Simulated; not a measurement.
# CH₂ClFOSi: a spread of methods and bases

How do the results and run time of CH₂ClFOSi respond when the settings are drawn wide?

Computed with an electronic-structure code, Gaussian basis. Level: the settings change from run to run.

### Step 1. The relaxed structure

An earlier PBE0-D4 in a triple-zeta def2 set relaxation fixed the geometry.

SMILES `F[Si]1(Cl)CO1`, 7 atoms, charge 0, spin multiplicity 1.

Atoms are counted from 1 here; the program's logs count them from 0.

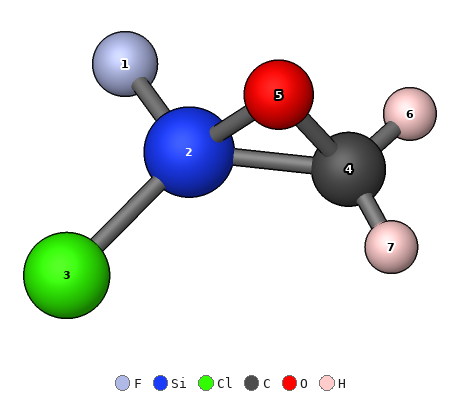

The geometry (fluorine light blue, silicon blue, chlorine green, carbon dark grey, oxygen red, hydrogen pink); atoms are numbered from 1 in the order of the file.

As a file:

```xyz
7
CH2ClFOSi
F     0.27458   -1.40495    1.59685
Si   -0.16634   -0.72968    0.24313
Cl   -1.67569   -1.82548   -0.50808
C     0.18877    0.96640   -0.16450
O     0.99120   -0.18709   -0.75447
H     0.80345    1.59879    0.47123
H    -0.35477    1.51411   -0.92977
```

### Step 2. revPBE0/cc-pVDZ

Options: multiplicity 3.

in.yaml reads:

```yaml
crystal:
  periodic: [false, false, false]
  atoms:
    - {symbol: F, position_ang: [0.274584, -1.404953, 1.596854]}
    - {symbol: Si, position_ang: [-0.166341, -0.729679, 0.243130]}
    - {symbol: Cl, position_ang: [-1.675694, -1.825481, -0.508080]}
    - {symbol: C, position_ang: [0.188769, 0.966401, -0.164499]}
    - {symbol: O, position_ang: [0.991202, -0.187086, -0.754467]}
    - {symbol: H, position_ang: [0.803447, 1.598791, 0.471233]}
    - {symbol: H, position_ang: [-0.354769, 1.514107, -0.929769]}
basis:
  gaussian: {orbitals: cc-pVDZ}
magnetization: {spin_polarized: true, initial_magnetization: 2}
hamiltonian: {xc: {name: revPBE0}}
```

Run with:

```bash
$ dft run in.yaml --threads 2 --pin off --events-out ev --progress --plain --max-ram 4352MiB
```

The program printed:

```text
Functional definition: revPBE0
  name "revPBE0"
  cite "Zhang & Yang, Phys. Rev. Lett. 80, 890 (1998) doi:10.1103/PhysRevLett.80.890"
  cite "Adamo & Barone, J. Chem. Phys. 110, 6158 (1999) doi:10.1063/1.478522"
  cite "Perdew, Burke & Ernzerhof, Phys. Rev. Lett. 77, 3865 (1996) doi:10.1103/PhysRevLett.77.3865"
  parameter a = 0.25
  parameter kappa = 1.245
  parameter beta = 0.06672455060314922
  exchange = (1 - a)*pbe_x(kappa = kappa, mu = beta*pi^2/3) + a*exact_x
  correlation = pbe_c(beta = beta)
852 factors; integrals over basis functions are off by at most 8.8e-4 eV
mean field evaluation 1: about -26211.2434 eV, gradient 4.7e1 eV
mean field evaluation 2: about -26152.9550 eV, gradient 1.2e2 eV
mean field evaluation 4: about -26221.7552 eV, gradient 2.0e1 eV
mean field evaluation 8: about -26223.4663 eV, gradient 9.5e-1 eV
mean field evaluation 16: about -26223.7104 eV, gradient 2.7e-2 eV
mean field evaluation 32: about -26223.4650 eV, gradient 1.3e0 eV
mean field -26223.71039101 eV, -963.7035818001 hartree, gradient 3.7e-5 eV, S^2 2.007565; 2 other end points of the search recorded, 0 dependent functions left out
reference -26223.71042061 eV, -963.7035828881 hartree; 29, 27 occupied and 59, 61 virtual orbitals, 852 factors
Total energy: -26223.71042061 eV, -963.7035828881 hartree
```

Run time: 2.9 s. Hardware: 2 threads of Intel Xeon Platinum 8488C, shared host; peak memory 0.26 GiB.

⟨S²⟩ 2.008.

### Step 3. PBE/aug-cc-pVDZ

This run has unrestricted orbitals, atoms shaken by 0.03 Å.

in.yaml reads:

```yaml
crystal:
  periodic: [false, false, false]
  atoms:
    - {symbol: F, position_ang: [0.318103, -1.421565, 1.611665]}
    - {symbol: Si, position_ang: [-0.173173, -0.727276, 0.209205]}
    - {symbol: Cl, position_ang: [-1.671429, -1.779990, -0.479303]}
    - {symbol: C, position_ang: [0.178006, 0.941262, -0.225060]}
    - {symbol: O, position_ang: [1.067145, -0.188621, -0.786781]}
    - {symbol: H, position_ang: [0.819004, 1.535007, 0.493853]}
    - {symbol: H, position_ang: [-0.342396, 1.535502, -0.950494]}
basis:
  gaussian: {orbitals: aug-cc-pVDZ}
magnetization: {spin_polarized: true, initial_magnetization: 0}
hamiltonian: {xc: {name: PBE}}
```

The command is unchanged.

The program printed:

```text
Functional definition: PBE
  name "PBE"
  cite "Perdew, Burke & Ernzerhof, Phys. Rev. Lett. 77, 3865 (1996) doi:10.1103/PhysRevLett.77.3865"
  parent pbe
  parameter kappa = 0.804
  parameter beta = 0.06672455060314922
  exchange = pbe_x(kappa = kappa, mu = beta*pi^2/3)
  correlation = pbe_c(beta = beta)
1361 factors; their error is unknown
mean field evaluation 1: about -26211.0750 eV, gradient 4.9e1 eV
mean field evaluation 2: about -26147.7362 eV, gradient 1.2e2 eV
mean field evaluation 4: about -26220.7696 eV, gradient 1.5e1 eV
mean field evaluation 8: about -26221.5160 eV, gradient 2.1e-1 eV
mean field evaluation 16: about -26221.4559 eV, gradient 1.4e-4 eV
mean field -26221.45592551 eV, -963.6207317212 hartree, gradient 3.9e-5 eV, S^2 0.000000; 0 other end points of the search recorded, 0 dependent functions left out
reference -26221.45599242 eV, -963.6207341802 hartree; 28, 28 occupied and 113, 113 virtual orbitals, 1361 factors
Total energy: -26221.45599242 eV, -963.6207341802 hartree
```

Wall time 2.8 s (2 threads of Intel Xeon Platinum 8488C, shared host).

⟨S²⟩ 0.000.

### Step 4. B3LYP5/aug-cc-pVTZ

Set apart from the defaults: multiplicity 3, the search for lower states set to full.

in.yaml reads:

```yaml
crystal:
  periodic: [false, false, false]
  atoms:
    - {symbol: F, position_ang: [0.274584, -1.404953, 1.596854]}
    - {symbol: Si, position_ang: [-0.166341, -0.729679, 0.243130]}
    - {symbol: Cl, position_ang: [-1.675694, -1.825481, -0.508080]}
    - {symbol: C, position_ang: [0.188769, 0.966401, -0.164499]}
    - {symbol: O, position_ang: [0.991202, -0.187086, -0.754467]}
    - {symbol: H, position_ang: [0.803447, 1.598791, 0.471233]}
    - {symbol: H, position_ang: [-0.354769, 1.514107, -0.929769]}
basis:
  gaussian: {orbitals: aug-cc-pVTZ}
magnetization: {spin_polarized: true, initial_magnetization: 2}
hamiltonian: {xc: {name: B3LYP5}}
scf: {lower_state_search: full}
output: {forces: true}
```

The command is unchanged.

The program printed, shortened:

```text
Functional definition: B3LYP5
  name "B3LYP5"
  cite "Stephens, Devlin, Chabalowski & Frisch, J. Phys. Chem. 98, 11623 (1994) doi:10.1021/j100096a001"
  cite "Becke, Phys. Rev. A 38, 3098 (1988) doi:10.1103/PhysRevA.38.3098"
  cite "Lee, Yang & Parr, Phys. Rev. B 37, 785 (1988) doi:10.1103/PhysRevB.37.785"
  cite "Vosko, Wilk & Nusair, Can. J. Phys. 58, 1200 (1980) doi:10.1139/p80-159"
[...]
1458 factors; their error is unknown
[...]
mean field -26229.00386982 eV, -963.8981135584 hartree, gradient 2.8e-5 eV, S^2 2.005911; 13 other end points of the search recorded, 0 dependent functions left out
[...]
reference -26229.00414309 eV, -963.8981236011 hartree; 29, 27 occupied and 255, 257 virtual orbitals, 1458 factors
Total energy: -26229.00414309 eV, -963.8981236011 hartree
Atom 0 at     0.274584    -1.404953     1.596854 Å, force     1.315962    -0.754957     1.265591 eV/Å
Atom 1 at    -0.166341    -0.729679     0.243130 Å, force    -2.571457    -5.445816     2.874006 eV/Å
Atom 2 at    -1.675694    -1.825481    -0.508080 Å, force    -1.606571    -1.459902    -1.448474 eV/Å
Atom 3 at     0.188769     0.966401    -0.164499 Å, force     4.167495     6.274635    -3.887821 eV/Å
Atom 4 at     0.991202    -0.187086    -0.754467 Å, force    -0.688940     1.968098     0.593841 eV/Å
Atom 5 at     0.803447     1.598791     0.471233 Å, force    -0.178090    -0.275039     0.442837 eV/Å
Atom 6 at    -0.354769     1.514107    -0.929769 Å, force    -0.438399    -0.307019     0.160021 eV/Å
Dipole moment:     0.070514     0.627005    -0.125799 e Å
```

Wall time 2 min (2 threads of Intel Xeon Platinum 8488C, shared host); peak memory 1.7 GiB.

Largest force 8.477 eV/Å, dipole 3.09 D, ⟨S²⟩ 2.006.

### Step 5. wPBEh/ANO-RCC-VTZP

Set apart from the defaults: relativity set to scalar, high accuracy.

Changes to in.yaml since step 4:

```diff
@@ -11,6 +11,5 @@
 basis:
-  gaussian: {orbitals: aug-cc-pVTZ}
-magnetization: {spin_polarized: true, initial_magnetization: 2}
-hamiltonian: {xc: {name: B3LYP5}}
-scf: {lower_state_search: full}
+  gaussian: {orbitals: ANO-RCC-VTZP}
+hamiltonian: {xc: {name: wPBEh}, pseudopotentials: {relativity: scalar}}
+accuracy: high
 output: {forces: true}
```

Launched as before.

The program printed, shortened:

```text
Functional definition: wPBEh
  name "wPBEh"
  cite "Heyd, Scuseria & Ernzerhof, J. Chem. Phys. 118, 8207 (2003) doi:10.1063/1.1564060"
  cite "Krukau, Vydrov, Izmaylov & Scuseria, J. Chem. Phys. 125, 224106 (2006) doi:10.1063/1.2404663"
  cite "Heyd & Scuseria, J. Chem. Phys. 120, 7274 (2004) doi:10.1063/1.1668634"
  cite "Ernzerhof & Perdew, J. Chem. Phys. 109, 3313 (1998) doi:10.1063/1.476928"
  cite "Perdew, Burke & Ernzerhof, Phys. Rev. Lett. 77, 3865 (1996) doi:10.1103/PhysRevLett.77.3865"
  parent pbe
[...]
3454 factors; integrals over basis functions are off by at most 3.6e-9 eV
135 factors; integrals over basis functions are off by at most 9.6e-10 eV
[...]
mean field -26287.58781627 eV, -966.0510338810 hartree, gradient 4.5e-8 eV, S^2 0.000000; 0 other end points of the search recorded, 0 dependent functions left out
[...]
reference -26287.58782250 eV, -966.0510341098 hartree; 28, 28 occupied and 158, 158 virtual orbitals, 3454 factors
Total energy: -26287.58782250 eV, -966.0510341098 hartree
Relativity: scalar
Atom 0 at     0.274584    -1.404953     1.596854 Å, force     0.092721    -0.119355     0.229409 eV/Å
Atom 1 at    -0.166341    -0.729679     0.243130 Å, force    -0.208403     0.079493    -0.049096 eV/Å
Atom 2 at    -1.675694    -1.825481    -0.508080 Å, force    -0.069833    -0.063202    -0.039091 eV/Å
Atom 3 at     0.188769     0.966401    -0.164499 Å, force     0.004893     0.118222    -0.002728 eV/Å
Atom 4 at     0.991202    -0.187086    -0.754467 Å, force     0.184684     0.044166    -0.146515 eV/Å
Atom 5 at     0.803447     1.598791     0.471233 Å, force    -0.030204    -0.031348    -0.029254 eV/Å
Atom 6 at    -0.354769     1.514107    -0.929769 Å, force     0.026141    -0.027977     0.037276 eV/Å
Dipole moment:    -0.239102     0.246872     0.071409 e Å
```

Wall time 3.6 min (2 threads of Intel Xeon Platinum 8488C, shared host); peak memory 1.3 GiB.

Largest force 0.275 eV/Å, dipole 1.69 D.

### Step 6. HSE06/aug-pcseg-2

This run has unrestricted orbitals, atoms shaken by 0.03 Å.

in.yaml reads:

```yaml
crystal:
  periodic: [false, false, false]
  atoms:
    - {symbol: F, position_ang: [0.267738, -1.394071, 1.548548]}
    - {symbol: Si, position_ang: [-0.167135, -0.702999, 0.233464]}
    - {symbol: Cl, position_ang: [-1.688874, -1.832069, -0.517210]}
    - {symbol: C, position_ang: [0.237865, 0.924047, -0.158551]}
    - {symbol: O, position_ang: [1.014471, -0.132224, -0.743967]}
    - {symbol: H, position_ang: [0.843109, 1.609569, 0.442795]}
    - {symbol: H, position_ang: [-0.339928, 1.558990, -0.921772]}
basis:
  gaussian: {orbitals: aug-pcseg-2}
magnetization: {spin_polarized: true, initial_magnetization: 0}
hamiltonian: {xc: {name: HSE06}}
output: {forces: true}
```

The command is unchanged.

The program printed, shortened:

```text
Functional definition: HSE06
  name "HSE06"
  cite "Heyd, Scuseria & Ernzerhof, J. Chem. Phys. 118, 8207 (2003) doi:10.1063/1.1564060"
  cite "Krukau, Vydrov, Izmaylov & Scuseria, J. Chem. Phys. 125, 224106 (2006) doi:10.1063/1.2404663"
  cite "Heyd & Scuseria, J. Chem. Phys. 120, 7274 (2004) doi:10.1063/1.1668634"
  cite "Ernzerhof & Perdew, J. Chem. Phys. 109, 3313 (1998) doi:10.1063/1.476928"
  cite "Perdew, Burke & Ernzerhof, Phys. Rev. Lett. 77, 3865 (1996) doi:10.1103/PhysRevLett.77.3865"
  parent pbe
[...]
  # The whole range is PBE's own exchange, as in plane waves. The composition of these papers is wPBEh.
[...]
1401 factors; their error is unknown
137 factors; integrals over basis functions are off by at most 1.4e-6 eV
[...]
mean field -26225.70613746 eV, -963.7769241297 hartree, gradient 2.6e-5 eV, S^2 0.000000; 0 other end points of the search recorded, 0 dependent functions left out
[...]
reference -26225.70621064 eV, -963.7769268191 hartree; 28, 28 occupied and 256, 256 virtual orbitals, 1401 factors
Total energy: -26225.70621064 eV, -963.7769268191 hartree
Atom 0 at     0.267738    -1.394071     1.548548 Å, force     0.345078    -0.488169     0.921924 eV/Å
Atom 1 at    -0.167135    -0.702999     0.233464 Å, force    -0.711596    -1.253852    -0.665122 eV/Å
Atom 2 at    -1.688874    -1.832069    -0.517210 Å, force     0.386646     0.353175     0.079691 eV/Å
Atom 3 at     0.237865     0.924047    -0.158551 Å, force    -0.992913     4.095134    -0.975578 eV/Å
Atom 4 at     1.014471    -0.132224    -0.743967 Å, force     0.444582    -1.434600    -0.526767 eV/Å
Atom 5 at     0.843109     1.609569     0.442795 Å, force    -0.165200    -0.239854     0.187623 eV/Å
Atom 6 at    -0.339928     1.558990    -0.921772 Å, force     0.693403    -1.031834     0.978230 eV/Å
Dipole moment:    -0.211812     0.212758     0.092844 e Å
```

Run time: 14 s. Hardware: 2 threads of Intel Xeon Platinum 8488C, shared host; peak memory 1.2 GiB.

Largest force 4.325 eV/Å, dipole 1.51 D, ⟨S²⟩ 0.000.

[end of part 1 of 2]
